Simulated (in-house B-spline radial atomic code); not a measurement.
# Ir⁶⁵⁺: ionisation energy by several methods

How far do functionals differ on the ionisation energy of Ir⁶⁵⁺? Each run solves Ir⁶⁵⁺ and then the next ion ([Ne] 3s1).

The numbers are computed with in-house B-spline radial atomic code version 1 (scalar-relativistic (X2C), several functionals, spin-polarised; spherical all-electron atom at the radial basis limit), except any that are marked as measured or tabulated.

**1. What is computed**

```
element       : iridium (Z = 77)
charge        : +65
electrons     : 12
configuration : [Ne] 3s2
nucleus       : Fermi, rms radius 5.403 fm
```

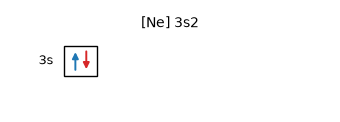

Outer shells as boxes.

Where spins are not typed, each open shell is filled with up spins first.

**2. PBE, a GGA**

Settings, as recorded:

```ini
Z = 77
electrons = 12.0
configuration = [Ne] 3s2
hamiltonian = x2c
method = pbe,pbe
spin_polarised = True
nucleus = fermi
rms_radius = 5.4032
mass_number = 193
atomic_mass = 192.962923753
speed_of_light = 137.035999084
```

Results of the run (chosen fields of its result record, rounded):

```text
status: converged
scf [iteration, energy, orbital gradient]:
  - [1, -12621.0470171, 10.1]
  - [2, -12654.9406928, 0.578]
  - [3, -12655.0323805, 0.272]
  - [4, -12655.0527146, 0.128]
  - [5, -12655.0584765, 0.00756]
  - [6, -12655.0584969, 9.96e-07]
  - [7, -12655.0584969, 6.3e-09]
energy [hartree]: {"total": -12655.0584969, "kinetic": 14968.9484551, "nuclear": -28477.2226739, "coulomb": 1011.9559439, "xc": -158.740221961}
orbitals [hartree, bohr; up spins, the down spins are equal]:
  - ["name", "occ", "eps", "<r>", "<r^2>", "<1/r>", "r_max"]
  - ["1s up", 1.0, -2997.9431, 0.0166, 0.00038786, 101.96, 0.0098465]
  - ["2s up", 1.0, -686.54137, 0.071752, 0.0061424, 24.264, 0.061675]
  - ["2p up", 3.0, -626.03255, 0.06448, 0.0050783, 19.932, 0.050241]
  - ["3s up", 1.0, -281.90483, 0.17356, 0.034485, 9.6367, 0.16589]
sum_r [bohr^k]: {"-1": 391.3161, "1": 0.9106939, "2": 0.1125005}
radius_at_0.001 [bohr]: 0.4975
radius_enclosing [bohr]: {"0.5": 0.05994, "0.9": 0.1629, "0.99": 0.2703}
slater [hartree]:
  F0(2p up,2p up): 14.134
  F2(2p up,2p up): 6.6489
  F0(2p up,2p down): 14.134
  F2(2p up,2p down): 6.6489
  F0(2p up,3s up): 6.7951
  G1(2p up,3s up): 0.73057
  F0(2p up,3s down): 6.7951
  F0(2p down,2p down): 14.134
  F2(2p down,2p down): 6.6489
  F0(2p down,3s up): 6.7951
  F0(2p down,3s down): 6.7951
  G1(2p down,3s down): 0.73057
  F0(3s up,3s up): 5.1762
  F0(3s up,3s down): 5.1762
  F0(3s down,3s down): 5.1762
ionisation_energy [hartree]: 284.077874
```

It took 0.18 s on 1 thread, shared host.

The run also solves the next ion with the same method; the record keeps the difference, ionisation_energy. radius_at_0.001 is where the density falls to 0.001 electrons per bohr³.

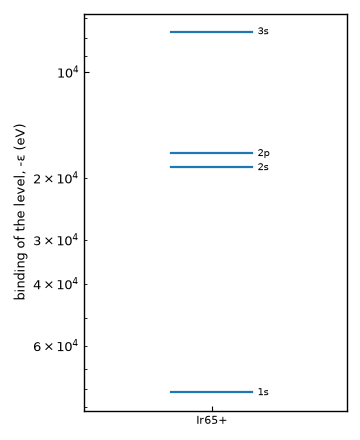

Orbital energies of this run on a logarithmic scale (up spins).

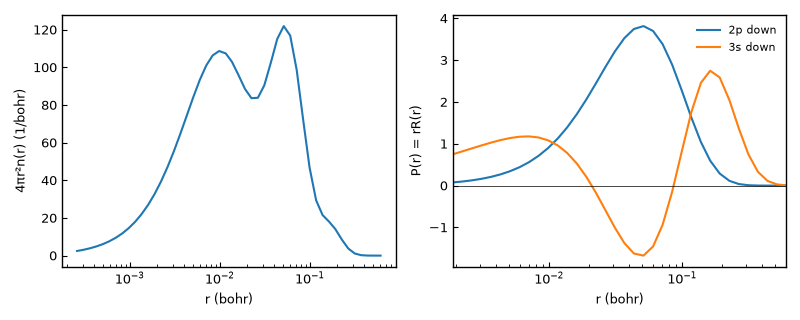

Radial density (left) and the radial functions of 2p down, 3s down (right).

Clear maxima of the radial density (full grid of the record): 0.0098, 0.051 bohr.

**3. BHandHLYP, a global hybrid**

Changes to the settings of step 2:

```diff
@@ -4,3 +4,3 @@
 hamiltonian = x2c
-method = pbe,pbe
+method = bhandhlyp
 spin_polarised = True
```

Results of the run:

```text
status: converged
iterations: 7
energy [hartree]: {"total": -12655.1222597, "kinetic": 14966.1549927, "nuclear": -28474.4611856, "coulomb": 1011.99199034, "exact_exchange": -78.6128752738, "xc": -80.1951819079}
orbitals [hartree, bohr; up spins, the down spins are equal]:
  - ["name", "occ", "eps", "<r>"]
  - ["1s up", 1.0, -3010.2726, 0.016595]
  - ["2s up", 1.0, -690.98124, 0.07167]
  - ["2p up", 3.0, -629.42306, 0.064468]
  - ["3s up", 1.0, -282.85828, 0.17369]
sum_r [bohr^k]: {"-1": 391.2653, "1": 0.910718, "2": 0.1125272}
ionisation_energy [hartree]: 283.901406
```

Wall time 0.26 s (1 thread, shared host).

**4. AM05, a GGA**

Changes to the settings of step 3:

```diff
@@ -4,3 +4,3 @@
 hamiltonian = x2c
-method = bhandhlyp
+method = am05
 spin_polarised = True
```

Results of the run:

```text
status: converged
iterations: 7
energy [hartree]: {"total": -12645.3482771, "kinetic": 14951.9180031, "nuclear": -28459.881877, "coulomb": 1011.56753892, "xc": -148.951942143}
orbitals [hartree, bohr; up spins, the down spins are equal]:
  - ["name", "occ", "eps", "<r>"]
  - ["1s up", 1.0, -2995.4334, 0.016612]
  - ["2s up", 1.0, -686.06029, 0.071791]
  - ["2p up", 3.0, -625.78476, 0.064495]
  - ["3s up", 1.0, -281.76227, 0.1736]
sum_r [bohr^k]: {"-1": 391.0488, "1": 0.91097, "2": 0.112555}
ionisation_energy [hartree]: 283.807791
```

It took 0.18 s on 1 thread, shared host.

**5. r2SCAN0, a global hybrid**

Changes to the settings of step 4:

```diff
@@ -4,3 +4,3 @@
 hamiltonian = x2c
-method = am05
+method = r2scan0
 spin_polarised = True
```

Results of the run:

```text
status: converged
iterations: 6
energy [hartree]: {"total": -12654.722279, "kinetic": 14965.37137, "nuclear": -28473.6506666, "coulomb": 1011.96530054, "exact_exchange": -39.3063553387, "xc": -119.101927573}
orbitals [hartree, bohr; up spins, the down spins are equal]:
  - ["name", "occ", "eps", "<r>"]
  - ["1s up", 1.0, -3006.3838, 0.016599]
  - ["2s up", 1.0, -689.66966, 0.071675]
  - ["2p up", 3.0, -628.32443, 0.064464]
  - ["3s up", 1.0, -282.38671, 0.17374]
sum_r [bohr^k]: {"-1": 391.2497, "1": 0.9108129, "2": 0.1125597}
ionisation_energy [hartree]: 283.708102
```

It took 0.32 s on 1 thread, shared host.

Meta-GGA runs start from a PBE run whose iterations are not counted.

**6. PBE0, a global hybrid**

Changes to the settings of step 5:

```diff
@@ -4,3 +4,3 @@
 hamiltonian = x2c
-method = r2scan0
+method = pbe0
 spin_polarised = True
```

Results of the run:

```text
status: converged
iterations: 7
energy [hartree]: {"total": -12654.8001878, "kinetic": 14967.2128315, "nuclear": -28475.4934523, "coulomb": 1011.96192083, "exact_exchange": -39.3042853479, "xc": -119.177202545}
orbitals [hartree, bohr; up spins, the down spins are equal]:
  - ["name", "occ", "eps", "<r>"]
  - ["1s up", 1.0, -3004.0254, 0.016598]
  - ["2s up", 1.0, -688.755, 0.07171]
  - ["2p up", 3.0, -627.71553, 0.064475]
  - ["3s up", 1.0, -282.37016, 0.17362]
sum_r [bohr^k]: {"-1": 391.2857, "1": 0.9107115, "2": 0.1125129}
ionisation_energy [hartree]: 283.995324
```

Wall time 0.39 s (1 thread, shared host).

**7. SCAN, a meta-GGA**

Changes to the settings of step 6:

```diff
@@ -4,3 +4,3 @@
 hamiltonian = x2c
-method = pbe0
+method = scan,scan
 spin_polarised = True
```

Results of the run:

```text
status: converged
iterations: 6
energy [hartree]: {"total": -12655.4163076, "kinetic": 14966.9831394, "nuclear": -28475.3018072, "coulomb": 1012.01043443, "xc": -159.108074148}
orbitals [hartree, bohr; up spins, the down spins are equal]:
  - ["name", "occ", "eps", "<r>"]
  - ["1s up", 1.0, -3001.1477, 0.016602]
  - ["2s up", 1.0, -687.83136, 0.071701]
  - ["2p up", 3.0, -626.9046, 0.064461]
  - ["3s up", 1.0, -281.95322, 0.1737]
sum_r [bohr^k]: {"-1": 391.2742, "1": 0.9107723, "2": 0.112547}
ionisation_energy [hartree]: 283.723618
```

Run time: 0.25 s. Hardware: 1 thread, shared host.

**8. BP86, a GGA**

Changes to the settings of step 7:

```diff
@@ -4,3 +4,3 @@
 hamiltonian = x2c
-method = scan,scan
+method = b88,p86
 spin_polarised = True
```

Results of the run:

```text
status: converged
iterations: 7
energy [hartree]: {"total": -12656.5688433, "kinetic": 14970.8695, "nuclear": -28479.2202495, "coulomb": 1012.04472069, "xc": -160.262814469}
orbitals [hartree, bohr; up spins, the down spins are equal]:
  - ["name", "occ", "eps", "<r>"]
  - ["1s up", 1.0, -2998.3196, 0.016599]
  - ["2s up", 1.0, -686.6105, 0.071748]
  - ["2p up", 3.0, -626.11022, 0.064474]
  - ["3s up", 1.0, -281.94689, 0.17352]
sum_r [bohr^k]: {"-1": 391.3445, "1": 0.9105838, "2": 0.1124638}
ionisation_energy [hartree]: 284.051918
```

Wall time 0.16 s (1 thread, shared host).

**9. Results**

| method | rung | total energy (hartree) | ΔSCF (eV) | −ε highest (eV) | ΔSCF less tabulated (eV) |
| --- | --- | --- | --- | --- | --- |
| PBE | GGA | -12655.0585 | 7730.15 | 7671.02 (3s up) | +20.15 |
| AM05 | GGA | -12645.3483 | 7722.80 | 7667.14 (3s up) | +12.80 |
| BP86 | GGA | -12656.5688 | 7729.45 | 7672.17 (3s up) | +19.45 |
| SCAN | meta-GGA | -12655.4163 | 7720.51 | 7672.34 (3s up) | +10.51 |
| BHandHLYP | global hybrid | -12655.1223 | 7725.35 | 7696.97 (3s up) | +15.35 |
| r2SCAN0 | global hybrid | -12654.7223 | 7720.09 | 7684.13 (3s up) | +10.09 |
| PBE0 | global hybrid | -12654.8002 | 7727.91 | 7683.68 (3s up) | +17.91 |

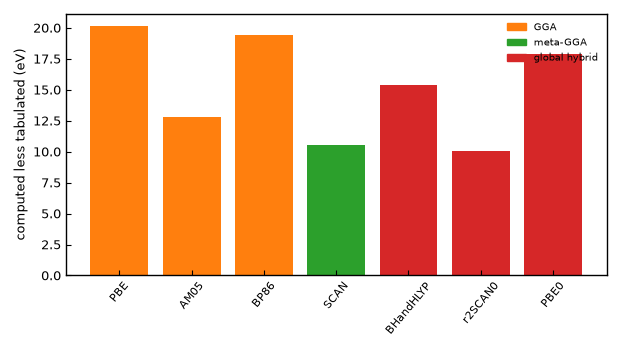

Error of each method against the tabulated value; one colour a rung.

The tabulated ionisation energy is 7710 ± 30 eV (tabulated theoretical; NIST Atomic Spectra Database). r2SCAN0 comes nearest (+10.09 eV) and PBE is farthest (+20.15 eV, 0.26 %). Mean absolute error by rung (exchange-only levels left out): GGA 17.47 eV, meta-GGA 10.51 eV, global hybrid 14.45 eV. The table's own uncertainty is as large as these misses, so the order means little. Relativistic terms that these runs lack can be as large as the gaps between close methods, so the nearest may be so by luck. Spin-orbit coupling is left out.

Cost against accuracy (CPU time on one thread of a shared host; * marks runs that also wrote radial tables):

| method | CPU time | miss (eV) |
| --- | --- | --- |
| BP86 | 0.16 s | +19.45 |
| PBE* | 0.18 s | +20.15 |
| AM05* | 0.18 s | +12.80 |
| SCAN | 0.25 s | +10.51 |
| BHandHLYP* | 0.26 s | +15.35 |
| r2SCAN0 | 0.32 s | +10.09 |
| PBE0 | 0.39 s | +17.91 |
